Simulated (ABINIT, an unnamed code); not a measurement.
# H4C (I-43m): G0W0 with ABINIT, start to end, part 3 of 3

Aim: the G0W0 gap of H4C (I-43m) on LDA, step by step.

ABINIT 10.8.3.22 (patched build); LDA and many-body steps on it, plane waves. Known limits of the many-body steps: not at the basis limit.

So far. Step 4 (Empty states on the mesh, 4×4×4 mesh, 37 bands): On this mesh the gap is 7.292 eV. Step 5 (Screening, 4×4×4 mesh, 33 bands, screening to 98 eV): Local fields lower ε∞ by 11 %.

## (6) Self-energy, 4×4×4 mesh, 33 bands, screening to 98 eV

The self-energy is evaluated for the states that the input lists, and the levels follow from it, in one-shot runs by the linearised quasiparticle equation.

This step: G0W0 on LDA, plane waves, norm-conserving pseudopotentials.

Input file run.abi:

```
acell 3*1.0 Angstrom
rprim 
  -2.478924680900 2.478924680900 2.478924680900
  2.478924680900 -2.478924680900 2.478924680900
  2.478924680900 2.478924680900 -2.478924680900
ntypat 2
znucl 1 6
natom 5
typat 1 1 1 1 2
xred 
  0.000000000000 0.000000000000 0.746312870000
  0.746312870000 0.000000000000 0.000000000000
  0.000000000000 0.746312870000 0.000000000000
  0.253687130000 0.253687130000 0.253687130000
  0.000000000000 0.000000000000 0.000000000000
pp_dirpath "pseudos"
pseudos "H.upf, C.upf"
ecut 37
ngkpt 4 4 4
nshiftk 1
shiftk 0 0 0
kptopt 1
chksymbreak 0
istwfk *1
occopt 1
irdwfk 1
optdriver 4
nband 33
gwcalctyp 0
ecutsigx 37
symsigma 1
nkptgw 1
kptgw 
  0.0000000000 0.0000000000 0.0000000000
bdgw 
  2 8
ecuteps 3.6
irdscr 1
ppmodel 1
indata_prefix "in"
outdata_prefix "out"
tmpdata_prefix "tmp"
```

Run with:

```sh
> abinit run.abi > log
```

Numbers of over 12 decimals in the logs are rounded to 6 here.

The program printed:

```text
.Version 10.8.3.22 of ABINIT. v10.8.2 released Aug 2026.

 Symmetries : space group I-4 3 m (#217); Bravais cI (body-center cubic)
[... echo of the input left out ...]
== DATASET  1 ==================================================================
-   mpi_nproc: 1, omp_nthreads: -1 (-1 if OMP is not activated)

--- !DatasetInfo
iteration_state: {dtset: 1, }
dimensions: {natom: 5, nkpt: 8, mband: 33, nsppol: 1, nspinor: 1, nspden: 1, mpw: 4434, }
cutoff_energies: {ecut:  37.0, pawecutdg:  -1.0, }
electrons: {nelect:   8.00000000E+00, charge:   0.00000000E+00, occopt:   1.00000000E+00, tsmear:   1.00000000E-02, }

 SIGMA: Calculation of the GW corrections

 Based on a program developped by R.W. Godby, V. Olevano, G. Onida, and L. Reining.
 Incorporated in ABINIT by V. Olevano, G.-M. Rignanese, and M. Torrent.
.Using double precision arithmetic ; gwpc =  8

[... cell and pseudopotentials left out ...]
--------------------------------------------------------------------------------

 ==== K-mesh for the wavefunctions ====
 Number of points in the irreducible wedge :     8
[... list of points left out ...]
 Together with 24 symmetry operations and time-reversal symmetry
 yields    64 points in the full Brillouin Zone.

 ==== Q-mesh for screening function ====
 Number of points in the irreducible wedge :     8
[... list of points left out ...]
 Together with 24 symmetry operations and time-reversal symmetry
 yields    64 points in the full Brillouin Zone.

 vcoul_init : cutoff-mode = AUXILIARY_FUNCTION
 q-points for optical limit:   1
     1)      0.000010    0.000020    0.000030
 setmesh: FFT mesh size selected  =    40x   40x   40
          total number of points  =        64000

 Number of electrons calculated from density =    8.0000; Expected =    8.0000
 average of density, n =  0.019456
 r_s =    2.3065
 omega_plasma =   13.4548 [eV]

 === KS Band Gaps ===
  >>>> For spin  1
   Minimum direct gap =   7.2921 [eV], located at k-point      :   0.0000  0.0000  0.0000
   Fundamental gap    =   7.2921 [eV], Top of valence bands at :   0.0000  0.0000  0.0000
                                       Bottom of conduction at :   0.0000  0.0000  0.0000
 SIGMA fundamental parameters:
 PLASMON POLE MODEL  1
 number of plane-waves for SigmaX                 4417
 number of plane-waves for SigmaC and W            141
 number of plane-waves for wavefunctions          4417
 number of bands                                    33
 number of independent spin polarizations            1
 number of spinorial components                      1
 number of k-points in IBZ                           8
 number of q-points in IBZ                           8
 number of symmetry operations                      24
 number of k-points in BZ                           64
 number of q-points in BZ                           64
 number of frequencies for dSigma/dE                 9
 frequency step for dSigma/dE [eV]                0.25
 number of omega for Sigma on real axis              0
 max omega for Sigma on real axis  [eV]           0.00
 zcut for avoiding poles [eV]                     0.10

 EPSILON^-1 parameters (SCR file):
 dimension of the eps^-1 matrix on file            141
 dimension of the eps^-1 matrix used               141
 number of plane-waves for wavefunctions          4417
 number of bands                                    33
 number of q-points in IBZ                           8
 number of frequencies                               2
 number of real frequencies                          1
 number of imag frequencies                          1

 matrix elements of self-energy operator (all in [eV])

 Perturbative Calculation

--- !SelfEnergy_ee
iteration_state: {dtset: 1, }
kpoint     : [   0.000,    0.000,    0.000, ]
spin       : 1
KS_gap     :    7.292
QP_gap     :   11.618
Delta_QP_KS:    4.326
data: !SigmaeeData |
     Band     E0 <VxcDFT>   SigX SigC(E0)      Z dSigC/dE  Sig(E)    E-E0       E
        2  -6.945 -14.081 -19.228   2.153   0.844  -0.185 -16.609  -2.527  -9.472
        3  -6.945 -14.081 -19.228   2.153   0.844  -0.185 -16.609  -2.527  -9.472
        4  -6.945 -14.081 -19.228   2.153   0.844  -0.185 -16.609  -2.527  -9.472
        5   0.347  -6.506  -2.657  -1.849   0.899  -0.113  -4.708   1.798   2.145
        6   5.306  -8.475  -3.483  -1.995   0.890  -0.124  -5.808   2.666   7.972
        7   5.306  -8.475  -3.483  -1.995   0.890  -0.124  -5.808   2.666   7.972
        8   5.306  -8.475  -3.483  -1.995   0.890  -0.124  -5.808   2.666   7.972

== END DATASET(S) ==============================================================
================================================================================

 -outvars: echo values of variables after computation  --------
           etotal      0.0000000000E+00
            nband          33
             nkpt           8
          spgroup         217
 [... the other variables as echoed above ...]

 Calculation completed.
```

This step gave:

```yaml
g0w0_gap_on_the_points_computed: 11.62 eV
starting_gap_on_the_mesh: 7.292 eV
k_of_the_valence_top: 0, 0, 0
k_of_the_conduction_bottom: 0, 0, 0
z_at_the_valence_top: 0.844
z_at_the_conduction_bottom: 0.899
least_direct_g0w0_gap_on_the_computed_points: 11.62 eV
```

The gap on the mesh goes from 7.29 eV to 11.62 eV, a correction of +4.32 eV.

Limits: finite bands, cutoff and mesh. v1 is the top filled band, c1 the lowest empty one. The levels before and after the correction (eV, zero at the valence-band top of each column):

```
           conduction bottom  valence top
Kohn-Sham               7.29         0.00
     G0W0              11.62         0.00
```

```
             level  energy (eV)
Kohn-Sham  Γ v3-v1        0.000
Kohn-Sham     Γ c1        7.292
Kohn-Sham  Γ c2-c4       12.251
     G0W0  Γ v3-v1        0.000
     G0W0     Γ c1       11.617
     G0W0  Γ c2-c4       17.444
```

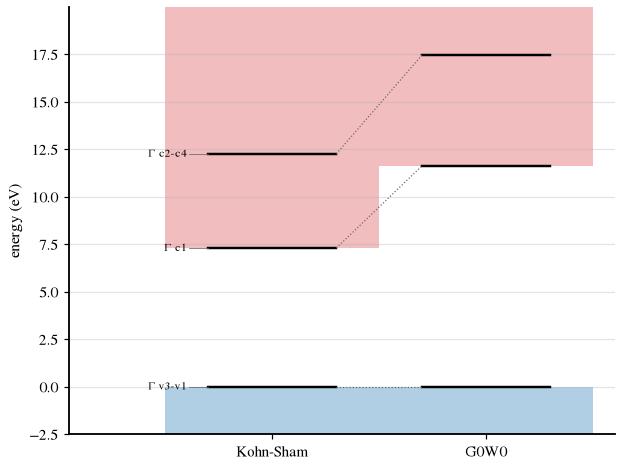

Levels before and after the correction. Shaded: valence and conduction bands.

## (8) Results

```
LDA gap              : 7.29 eV, direct
G0W0 gap on the mesh : 11.62 eV
GW settings          : 4×4×4 mesh, 33 bands, screening to 98 eV, Godby-Needs plasmon pole
known limits         : not at the basis limit
```

What this shows: G0W0 moves the gap on the mesh from 7.29 eV to 11.62 eV (+4.32 eV), with Z of 0.84 and 0.90 at the edges. Local fields lower the RPA ε∞ on this mesh from 1.81 to 1.61. Only 1 of the mesh's irreducible points was corrected, so a valley elsewhere could overtake. Bands and cutoff are finite, so the gap is not at the basis limit. The miss can reach some tenths of an eV and take either sign; the mesh is an error of its own. In the G0W0 run levels were corrected at 1 k point alone, so a gap called «on the mesh» is the least over those, and an edge elsewhere would be missed.

[Paths, hosts, dates, memory and timing lines, banners, echoed tables and standing remarks are left out of the program output.]

[Logs are printed without paths, hosts, clocks, repeated set-up lines and the standing remarks that a program may print on its own settings, such as how far it seeks lower states.]

[Runs of the session that timed out or met a known fault of the program may be left out.]

[Hosts, paths, dates, database ids (printed as entryN), source tags and the programs' standing remarks are cut or masked in the printed files.]

[G0W0 gaps are taken among the corrected bands and points alone; a level outside them can change the order at an edge.]

[Where the unnamed code stands beside ABINIT at settings called matched, ABINIT's density can come from a denser mesh and the files from another edition; pairs whose starting gaps differed by over 0.03 eV were left out, so agreement reads better than it is.]
